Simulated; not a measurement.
# ZrO2 (P2_1/c): Li_i (void), q = +1

One charge state (+1) of a interstitial in ZrO2 (P2_1/c), run in a cell of 96 host atoms with 1 Li put in.

Calculated with an electronic-structure code; plane-wave PAW DFT, r2SCAN; relaxation and single points of a defect supercell at fixed charge in a uniform background.

### 1. The starting structure

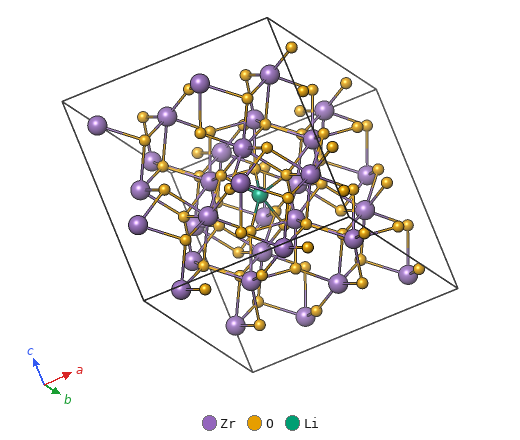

The cell as given, from a free direction (zirconium purple, oxygen orange, lithium teal). Bonds to atoms that aren't drawn are left out.

The cell holds 97 atoms: 32 Zr, 64 O and 1 Li. Its edges and angles: a = 10.304 Å, b = 10.454 Å, c = 10.658 Å, α = 90.0°, β = 99.4°, γ = 90.0°. It derives from ZrO2 (space group P2_1/c). Nearest the centre at fractional (0.042, 0.491, 0.255): Li97 at 0.00 Å, Zr28 at 2.04 Å, O59 at 2.04 Å, O30 at 2.04 Å, O29 at 2.04 Å, O60 at 2.07 Å, O8 at 2.25 Å, Zr49 at 2.57 Å. The cell carries charge +1.

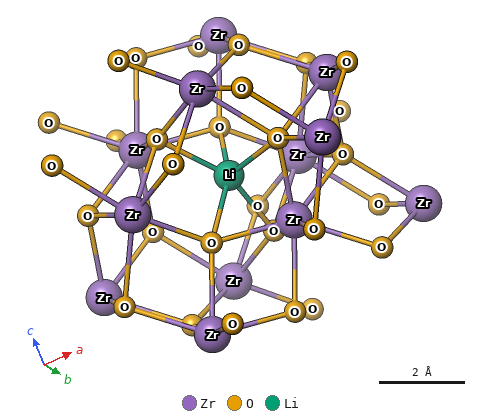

The atoms within 5 Å of the centre.

Known beforehand: the electronic dielectric constant, principal values (4.99, 5.46, 5.48), and the static one, principal values (17.55, 22.75, 24.92), computed on the host (DFPT, PBEsol, on the r2SCAN cell), and a cell off the functional's own equilibrium shifts the ionic part.

The cell's shortest repeat is 10.3 Å.

### 2. Relaxing the atoms, r2SCAN

Each atom starts 0.05 Å or so off its site in a random direction. Forces are taken at one point at (¼, ¼, ¼). The cell holds 1 electron fewer than the neutral one, with a uniform background that keeps it neutral on the whole.

File qp1.relax/input.yaml:

```yaml
crystal:
  lattice:
    - [10.30448712, 0.0, 0.00352834]
    - [0.0, 10.45403705, 0.0]
    - [-1.74354127, 0.0, 10.51483505]
  atoms:
    - { symbol: Zr, position: [0.36192815, 0.47894413, 0.39512011] }
    - { symbol: Zr, position: [0.36192815, 0.27105587, 0.14512011] }
    - { symbol: Zr, position: [0.13807185, 0.22894413, 0.35487989] }
[... 1 atom line left out ...]
    - { symbol: O, position: [0.0346024, 0.08315554, 0.42201239] }
    - { symbol: O, position: [0.0346024, 0.16684446, 0.17201239] }
[... 1 atom line left out ...]
    - { symbol: O, position: [0.22480158, 0.37868602, 0.23895345] }
    - { symbol: O, position: [0.27519842, 0.12131398, 0.26104655] }
    - { symbol: O, position: [0.22480158, 0.37131398, 0.48895345] }
    - { symbol: O, position: [0.4653976, 0.33315554, 0.32798761] }
    - { symbol: O, position: [0.4653976, 0.41684446, 0.07798761] }
[... 6 atom lines left out ...]
    - { symbol: O, position: [0.27519842, 0.12868602, 0.51104655] }
[... 2 atom lines left out ...]
    - { symbol: O, position: [0.22480158, 0.37131398, 0.98895345] }
[... 3 atom lines left out ...]
    - { symbol: Zr, position: [0.36192815, 0.77105587, 0.14512011] }
    - { symbol: Zr, position: [0.13807185, 0.72894413, 0.35487989] }
    - { symbol: Zr, position: [0.13807185, 0.52105587, 0.10487989] }
    - { symbol: O, position: [0.0346024, 0.58315554, 0.42201239] }
    - { symbol: O, position: [0.0346024, 0.66684446, 0.17201239] }
    - { symbol: O, position: [0.27519842, 0.62868602, 0.01104655] }
    - { symbol: O, position: [0.22480158, 0.87868602, 0.23895345] }
    - { symbol: O, position: [0.27519842, 0.62131398, 0.26104655] }
    - { symbol: O, position: [0.22480158, 0.87131398, 0.48895345] }
[... 5 atom lines left out ...]
    - { symbol: Zr, position: [0.13807185, 0.52105587, 0.60487989] }
    - { symbol: O, position: [0.0346024, 0.58315554, 0.92201239] }
    - { symbol: O, position: [0.0346024, 0.66684446, 0.67201239] }
    - { symbol: O, position: [0.27519842, 0.62868602, 0.51104655] }
[... 5 atom lines left out ...]
    - { symbol: Zr, position: [0.86192815, 0.47894413, 0.39512011] }
    - { symbol: Zr, position: [0.86192815, 0.27105587, 0.14512011] }
[... 5 atom lines left out ...]
    - { symbol: O, position: [0.72480158, 0.37868602, 0.23895345] }
    - { symbol: O, position: [0.77519842, 0.12131398, 0.26104655] }
    - { symbol: O, position: [0.72480158, 0.37131398, 0.48895345] }
    - { symbol: O, position: [0.9653976, 0.33315554, 0.32798761] }
    - { symbol: O, position: [0.9653976, 0.41684446, 0.07798761] }
    - { symbol: Zr, position: [0.86192815, 0.47894413, 0.89512011] }
[... 8 atom lines left out ...]
    - { symbol: O, position: [0.72480158, 0.37131398, 0.98895345] }
    - { symbol: O, position: [0.9653976, 0.33315554, 0.82798761] }
    - { symbol: O, position: [0.9653976, 0.41684446, 0.57798761] }
[... 1 atom line left out ...]
    - { symbol: Zr, position: [0.86192815, 0.77105587, 0.14512011] }
    - { symbol: Zr, position: [0.63807185, 0.72894413, 0.35487989] }
    - { symbol: Zr, position: [0.63807185, 0.52105587, 0.10487989] }
[... 2 atom lines left out ...]
    - { symbol: O, position: [0.77519842, 0.62868602, 0.01104655] }
[... 1 atom line left out ...]
    - { symbol: O, position: [0.77519842, 0.62131398, 0.26104655] }
[... 1 atom line left out ...]
    - { symbol: O, position: [0.9653976, 0.83315554, 0.32798761] }
    - { symbol: O, position: [0.9653976, 0.91684446, 0.07798761] }
[... 6 atom lines left out ...]
    - { symbol: O, position: [0.77519842, 0.62868602, 0.51104655] }
[... 5 atom lines left out ...]
    - { symbol: Li, position: [0.042245, 0.490765, 0.254874] }
  host:
    repeats: [2, 2, 2]
    atoms:
      - { symbol: Zr, position: [0.7238563, 0.95788826, 0.79024022] }
      - { symbol: Zr, position: [0.7238563, 0.54211174, 0.29024022] }
      # ... 10 more atoms of the perfect host
total_charge: 1
basis:
  ecutwfc: 500
  xc_grid: 2
hamiltonian:
  xc: r2scan
  pseudopotentials: { kind: paw, paw: { folder: soft_1 } }
kpoints:
  mp_grid: { grid: [1, 1, 1], shift: [0.25, 0.25, 0.25] }
scf:
  occupations: { method: fixed }
  max_iter: 80
output:
  forces: true
  charged_corrections:
    epsilon: [[5.41, 0.0, 0.17], [0.0, 5.46, 0.0], [0.17, 0.0, 5.06]]
    static_epsilon: [[24.57, 0.0, 1.56], [0.0, 22.75, 0.0], [1.56, 0.0, 17.9]]
    defect_position: [0.042245, 0.490765, 0.254874]
relax:
  f_tol: 0.02
  max_steps: 80
  random_displacement: { amplitude: 0.05, seed: 7106 }
checkpoint:
  write: "../qp1.relax.run"
  compress: false
  write_wavefunctions: true
  write_every: 100000
```

The run is started by

```console
$ dft run input.yaml --threads 4 --pin off --max-ram 15073MiB --backend cpu --events-out ev --progress --plain --runs-dir out
```

Numbers of over 12 decimals in the logs are rounded to 6 here.

The program printed:

```text
[... repeated set-up lines and file paths are left out, and long positions are rounded to six places ...]
Engine: dft, x86_64-unknown-linux-gnu
Pseudopotentials: kind: paw
Pseudopotential: Zr, paw, valence charge 12, recommended cutoff 500 eV (meta_gga), soft_1/Zr.paw
Pseudopotential: O, paw, valence charge 6, recommended cutoff 500 eV (meta_gga), soft_1/O.paw
Pseudopotential: Li, paw, valence charge 3, recommended cutoff 500 eV (meta_gga), soft_1/Li.paw
Functional definition: r2SCAN
  parameter k0 = 0.174
  parameter k1 = 0.065
  parameter a1 = 4.9479
  exchange = r2scan_x(k0 = k0, k1 = k1, a1 = a1)
  correlation = r2scan_c
Crystal: 97 atoms, lattice volume = 1132.759 Å³
Basis set: ecut = 500 eV, 28759 PW (Γ), exchange–correlation on 160×160×160 points (8 copies of the dense FFT grid, shifted against one another)
Bands: 482, of which v1, the nominal top of the filled ones, is band 385 counted from 1 (384 counted from 0)
Symmetry: 1 space group operations
k-points: 1
Non-local potential: Zr, projectors of the file, l = 0: 3, l = 1: 2, l = 2: 2, l = 3: 1
Non-local potential: O, projectors of the file, l = 0: 2, l = 1: 2, l = 2: 1
Non-local potential: Li, projectors of the file, l = 0: 3, l = 1: 2, l = 2: 1
PAW form: soft (Blöchl's): semilocal exchange-correlation on the pseudo side does not see the compensation charge
PAW frozen core: Zr, regenerated for the run's functional (the file was generated under x = pbe(κ = 0.804, μ = 0.219515), c = pbe(β = 0.066725))
PAW frozen core: O, regenerated for the run's functional (the file was generated under x = pbe(κ = 0.804, μ = 0.219515), c = pbe(β = 0.066725))
PAW one-centre angular grid: Zr, 590 points (default); XC on 160 Gauss nodes
PAW one-centre angular grid: O, 302 points (default); XC on 160 Gauss nodes
PAW one-centre angular grid: Li, 302 points (default); XC on 295 of its mesh's 2161 points in the sphere
Initial density: superposition of atomic densities (chi_scale 0.1, normalization cell, long waves kept (reshape's long-wave potential 0.20 eV rms))
Initial wavefunctions: pseudopotential atomic-orbital guess
Functional: x = r2scan, c = r2scan; τ floored in thin density (d = 2e-4 eV/Å³)
SCF iter   1: F=—  HF=-171035.859095 eV  |F-HF|=—  |Δ(HF+E_count)|=         —  Δρ=6.34e-2  dr2=4.66e1  dr2_τ=8.59e0  ethr=3.10e-3  ⟨swp⟩=6.0  Hψ=1321  notcnv=0  defer=94
preconditioner: auto → Resta (q_TF=auto, 2.558 Å⁻¹)  ε∞=3.7  [insulator: Δε(μ)=3.058 eV  Ē_g=17.845 eV  n_scr=316 (ndim 8)  ℏωp=29.3 eV  f_vac=0.000  ε∞_Penn≈3.7]
SCF iter   2: F=—  HF=-171036.662329 eV  |F-HF|=—  |Δ(HF+E_count)|=   8.03e-1  Δρ=3.62e-2  dr2=1.07e1  dr2_τ=1.40e0  ethr=3.10e-3  ⟨swp⟩=2.0  Hψ=774  notcnv=0  defer=93
SCF iter   3: F=—  HF=-171039.253269 eV  |F-HF|=—  |Δ(HF+E_count)|=    2.59e0  Δρ=1.42e-2  dr2=2.76e0  dr2_τ=2.21e-1  ethr=1.39e-3  ⟨swp⟩=3.0  Hψ=588  notcnv=0  defer=94
SCF iter   4: F=—  HF=-171039.173236 eV  |F-HF|=—  |Δ(HF+E_count)|=   8.00e-2  Δρ=3.27e-3  dr2=9.22e-2  dr2_τ=9.26e-3  ethr=3.58e-4  ⟨swp⟩=2.0  Hψ=767  notcnv=0  defer=95
SCF iter   5: F=—  HF=-171039.204744 eV  |F-HF|=—  |Δ(HF+E_count)|=   3.15e-2  Δρ=1.51e-3  dr2=2.17e-2  dr2_τ=2.50e-3  ethr=1.20e-5  ⟨swp⟩=2.0  Hψ=647  notcnv=0  defer=95
SCF iter   6: F=—  HF=-171039.203030 eV  |F-HF|=—  |Δ(HF+E_count)|=   1.71e-3  Δρ=5.05e-4  dr2=2.51e-3  dr2_τ=3.46e-4  ethr=2.82e-6  ⟨swp⟩=2.0  Hψ=647  notcnv=0  defer=95
SCF iter   7: F=—  HF=-171039.201159 eV  |F-HF|=—  |Δ(HF+E_count)|=   1.87e-3  Δρ=9.57e-5  dr2=9.12e-5  dr2_τ=1.23e-5  ethr=3.26e-7  ⟨swp⟩=2.0  Hψ=645  notcnv=0  defer=95
SCF iter   8: F=—  HF=-171039.201208 eV  |F-HF|=—  |Δ(HF+E_count)|=   4.98e-5  Δρ=5.02e-5  dr2=2.35e-5  dr2_τ=2.65e-6  ethr=1.18e-8  ⟨swp⟩=2.0  Hψ=741  notcnv=0  defer=95
SCF iter   9: F=-171039.201206 eV  HF=-171039.201206 eV  |F-HF|=1.64e-7  |Δ(HF+E_count)|=   2.06e-6  Δρ=1.27e-5  dr2=1.51e-6  dr2_τ=2.12e-7  ethr=1.30e-9  ⟨swp⟩=4.0  Hψ=1512  notcnv=0
SCF 1 converged in 9 iterations: F = -171039.201206 eV  dr2 = 1.51e-6
  greatest PAW one-centre occupation: 1.005 electrons in one spin orbital (limit 2), on the Zr atom at site 27 (counted from 0), in its partial waves of l = 0
relax step   1: F+E_penalty+E_count = -171039.20120605 eV  Δ(F+E_penalty+E_count) = +0.000e0 eV  max|allowed force component| = 4.592e0 eV/Å  Δτ_max = 0.0000 Å  (9 SCF iters, dr2 threshold 1.00e-5 eV, accepted)
[... the SCF cycles and remarks between the steps are left out from here to the last step ...]
relax step   2: F+E_penalty+E_count = -171041.76121094 eV  Δ(F+E_penalty+E_count) = -2.560e0 eV  max|allowed force component| = 1.389e0 eV/Å  Δτ_max = 0.1960 Å  (7 SCF iters, dr2 threshold 1.00e-4 eV, accepted)
relax step   3: F+E_penalty+E_count = -171042.67427253 eV  Δ(F+E_penalty+E_count) = -9.131e-1 eV  max|allowed force component| = 5.493e-1 eV/Å  Δτ_max = 0.1469 Å  (7 SCF iters, dr2 threshold 1.00e-4 eV, accepted)
relax step   4: F+E_penalty+E_count = -171042.76720007 eV  Δ(F+E_penalty+E_count) = -9.293e-2 eV  max|allowed force component| = 1.916e-1 eV/Å  Δτ_max = 0.0791 Å  (6 SCF iters, dr2 threshold 2.76e-5 eV, accepted)
relax step   5: F+E_penalty+E_count = -171042.77828547 eV  Δ(F+E_penalty+E_count) = -1.109e-2 eV  max|allowed force component| = 1.146e-1 eV/Å  Δτ_max = 0.0685 Å  (6 SCF iters, dr2 threshold 4.47e-6 eV, accepted)
relax step   6: F+E_penalty+E_count = -171042.78190833 eV  Δ(F+E_penalty+E_count) = -3.623e-3 eV  max|allowed force component| = 5.626e-2 eV/Å  Δτ_max = 0.0315 Å  (5 SCF iters, dr2 threshold 1.60e-6 eV, accepted)
relax step   7: F+E_penalty+E_count = -171042.78313731 eV  Δ(F+E_penalty+E_count) = -1.229e-3 eV  max|allowed force component| = 9.068e-3 eV/Å  Δτ_max = 0.0186 Å  (6 SCF iters, dr2 threshold 7.63e-7 eV, accepted)
iter 1 solved again at ethr=7.47e-12 eV; its pass at ethr=3.10e-3 eV (dr2=5.75e-8 eV) is discarded
SCF iter   1: F=—  HF=-171042.783137 eV  |F-HF|=—  |Δ(HF+E_count)|=         —  Δρ=2.49e-6  dr2=5.70e-8  dr2_τ=5.20e-9  ethr=7.47e-12  ⟨swp⟩=1.0  Hψ=1168  notcnv=0  defer=89
SCF iter   2: F=-171042.783137 eV  HF=-171042.783137 eV  |F-HF|=6.93e-9  |Δ(HF+E_count)|=   6.61e-9  Δρ=1.21e-6  dr2=1.51e-8  dr2_τ=1.53e-9  ethr=7.40e-12  ⟨swp⟩=3.0  Hψ=1256  notcnv=0
SCF 8 converged in 2 iterations: F = -171042.783137 eV  dr2 = 1.51e-8
relax step   8: F+E_penalty+E_count = -171042.78313733 eV  Δ(F+E_penalty+E_count) = -1.653e-8 eV  max|allowed force component| = 8.997e-3 eV/Å  Δτ_max = 0.0000 Å  (2 SCF iters, accepted)
NSCF: frozen V_eff on 1 k-points
the band table was solved once a step of the walk had ended and its energy, with any forces and stress, was formed, with the checks that follow a solve (2000 applications of the Hamiltonian). They found nothing against the state; [...]
iter 1 solved again at ethr=1.96e-12 eV; its pass at ethr=3.10e-3 eV (dr2=1.51e-8 eV) is discarded
SCF iter   1: F=—  HF=-171042.783137 eV  |F-HF|=—  |Δ(HF+E_count)|=         —  Δρ=1.21e-6  dr2=1.51e-8  dr2_τ=1.53e-9  ethr=1.96e-12  ⟨swp⟩=2.0  Hψ=1705  notcnv=0
SCF iter   2: F=-171042.783137 eV  HF=-171042.783137 eV  |F-HF|=3.06e-9  |Δ(HF+E_count)|=   5.15e-9  Δρ=7.56e-7  dr2=6.61e-9  dr2_τ=3.36e-10  ethr=1.96e-12  ⟨swp⟩=2.0  Hψ=871  notcnv=0
SCF 9 converged in 2 iterations: F = -171042.783137 eV  dr2 = 6.61e-9
NSCF: frozen V_eff on 1 k-points
the band table was solved once a step of the walk had ended and its energy, with any forces and stress, was formed, with the checks that follow a solve (1343 applications of the Hamiltonian). They found nothing against the state; [...]
SCF converged after 2 iterations
Free energy (F): -171042.783137 eV
Harris-Foulkes:  -171042.783137 eV  (|F-HF|=3.06e-9)
Internal energy: -171042.783137 eV  (E = F + TS)
E sigma→0 (E₀):  -171042.783137 eV
Fermi energy:    9.970872 eV
--- Per-component energies (eV) ---
  E_band       = -3678.288810
  E_kinetic    = 21042.319734
  E_local      = -39785.738880  (includes V_loc(G=0)·N_el)
  E_nonlocal   = 5574.038996
  E_hartree    = 13866.968173
  E_xc         = -9388.475007
  E_vxc        = -13116.471095  (∫ρ·V_xc dr)
  E_paw        = -105941.945118  (= ΣΔE_a)
  E_vpaw       = -5927.504704  (= ΣTr[D̂ρ^β])
  E_aug_tail   = 0.017075  (compensation charges beyond the density's cutoff)
  E_vtau       = 801.114588  (kinetic-family band-sum trace: ∫τ·v_τ [+ j·A + Jᵃ·Aᵃ] dr)
  E_ewald      = -56402.652141
  E_core_change = -7.315970  (= ΣΔE_core)
  E_smearing   = -0.000000  (= −TS)
  E_closure    = -0.000000  (closes the sum)
  E_deformation_potential = 20.274863  (in the stress; not in F)
  Σ components = -171042.783137   (vs F -171042.783137, Δ=0.00e0)
--- Forces (eV/Å), atoms counted from 1 ---
  atom   1  Zr    -0.00418121    -0.00427310    -0.00674791
  atom   2  Zr     0.00136177    -0.00252920    -0.00452353
  [... 5 atoms left out ...]
  atom   8  O      0.00282835     0.00011386     0.00505139
  [... 18 atoms left out ...]
  atom  27  Zr     0.00144851    -0.00458392    -0.00387248
  atom  28  Zr    -0.00857235     0.00121342    -0.00176068
  atom  29  O     -0.00695439     0.00894886     0.00752873
  atom  30  O      0.00060157    -0.00136567    -0.00037156
  [... 2 atoms left out ...]
  atom  33  O     -0.00060861     0.00605556     0.00133103
  [... 15 atoms left out ...]
  atom  49  Zr     0.00198625     0.00696132    -0.00363420
  [... 9 atoms left out ...]
  atom  59  O      0.00441124    -0.00365154     0.00585998
  atom  60  O     -0.00092725    -0.00381533    -0.00398478
  [... 36 atoms left out ...]
  atom  97  Li     0.00896257     0.00803206     0.00567694
  max |Σ_I F_I| component: 1.46e-3 eV/Å
--- Charged-cell corrections in eV (Makov–Payne, q = +1.000 e, ε = [[24.570, 0.000, 1.560], [0.000, 22.750, 0.000], [1.560, 0.000, 17.900]]) ---
  F (periodic)     = -171042.783137  (uncorrected; the corrections below are reported, never added to it)
  E_corr1          = +0.090423  (monopole, q²α_M/2ε̄L, of the cell on which ε is isotropic)
  F Makov-Payne    = -171042.692714  (F + E_corr1; no measured alignment; for a localised charge, not one spread in a band: unchecked)
  no potential alignment in this run, which stands beside a crystal: run the host's input off dft write-host-input, and read the two finished runs by dft place-levels (neither reads a slab, a wire or a sheet, whose cell leaves a vacuum)
--- Band table (eV) ---
  k-point 0: bands = ["-38.9810", "-38.9753", "-38.9561", "-38.9492", [... 474 left out ...] "17.5311", "17.5591", "17.6247", "17.6495"]
--- Relaxed structure (8 steps of the walk, 8 accepted, 0 SCFs on fresh bases) ---
  F+E_penalty+E_count = -171042.78313733 eV   max|allowed force component| = 8.997e-3 eV/Å
  atoms:
    - { symbol: Zr, position: [0.361427, 0.480475, 0.393962] }
    - { symbol: Zr, position: [0.361229, 0.271904, 0.144672] }
    [... 5 atoms left out ...]
    - { symbol: O, position: [0.215406, 0.384690, 0.237941] }
    [... 18 atoms left out ...]
    - { symbol: Zr, position: [0.139444, 0.730577, 0.353352] }
    - { symbol: Zr, position: [0.148259, 0.525884, 0.089899] }
    - { symbol: O, position: [0.033260, 0.575477, 0.415060] }
    - { symbol: O, position: [0.034953, 0.657572, 0.175068] }
    [... 2 atoms left out ...]
    - { symbol: O, position: [0.277787, 0.622910, 0.255733] }
    [... 15 atoms left out ...]
    - { symbol: Zr, position: [0.849284, 0.478679, 0.402134] }
    [... 9 atoms left out ...]
    - { symbol: O, position: [0.963446, 0.335337, 0.328987] }
    - { symbol: O, position: [0.969011, 0.420581, 0.083960] }
    [... 36 atoms left out ...]
    - { symbol: Li, position: [0.044071, 0.472649, 0.273122] }
```

It took 7 min on 4 threads of Intel Xeon Platinum 8259CL at 2.50GHz (Skylake/Cascade Lake), shared host; peak memory 4.3 GiB; 26 min of CPU time.

The steps of the relaxation:

```csv
step,energy less that of the first step (eV),largest force component (eV/Å)
1,0.0000,4.5922
2,-2.5600,1.3891
3,-3.4731,0.5493
4,-3.5660,0.1916
5,-3.5771,0.1146
6,-3.5807,0.0563
7,-3.5819,0.0091
8,-3.5819,0.0090
```

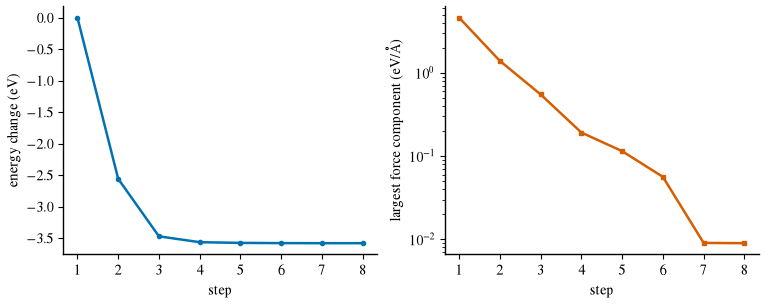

Energy and largest force along the relaxation.

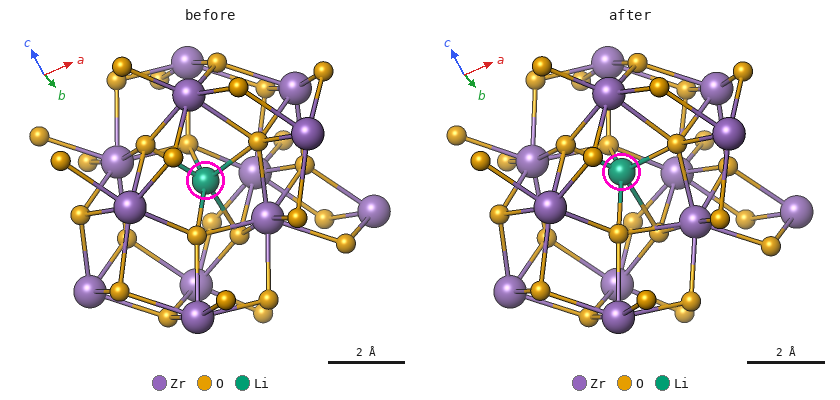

Before and after: the atoms that start within 5 Å of the centre. Li97, which moves most, is ringed if it is among them.

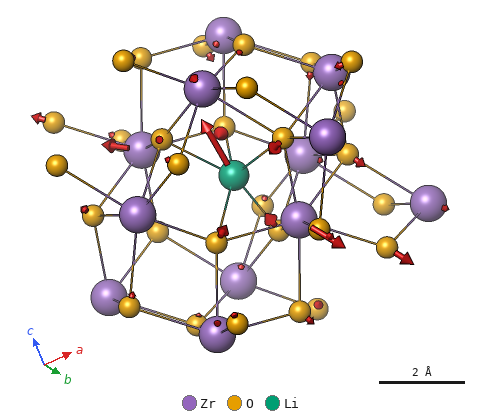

Displacements in the relaxation from the typed sites near the centre, exaggerated, the mean shift taken out; the longest in the cell stands for 0.27 Å.

The atoms that moved most (Å, from the sites as typed, ahead of the random displacement, the mean shift of all atoms taken out):

```csv
atom,dx,dy,dz,length
Li97,-0.008,-0.189,0.195,0.272
Zr28,0.136,0.051,-0.154,0.212
Zr49,-0.138,-0.002,0.077,0.158
O31,0.067,0.052,-0.079,0.115
O8,-0.090,0.063,-0.008,0.111
O29,0.003,-0.080,-0.070,0.106
O30,0.003,-0.096,0.035,0.103
O60,0.032,0.040,0.066,0.083
```

The largest force component ends at 0.0090 eV/Å, within the tolerance of 0.02 eV/Å. The energy fell by 3.58 eV, counted from the randomly displaced start.

Neighbours of Li97 at the end:

```csv
atom,distance (Å)
O59,1.807
O29,1.874
O8,2.078
O60,2.110
O30,2.192
Zr28,2.441
Zr49,2.612
Zr3,2.859
O10,2.891
O33,2.906
```

(Continued in part 2 of 2.)

[Logs are printed without paths, hosts, clocks, repeated set-up lines and the standing remarks that a program may print on its own settings, such as how far it seeks lower states.]

[Hosts, paths, dates, database ids (printed as entryN), source tags and the programs' standing remarks are cut or masked in the printed files.]

[A defect's name tells the site on which it was built; relaxed atoms can leave that site.]

[For some hosts the program warned that the k-mesh of the response run may be too coarse for force constants and the static dielectric constant; such warnings are not shown here.]
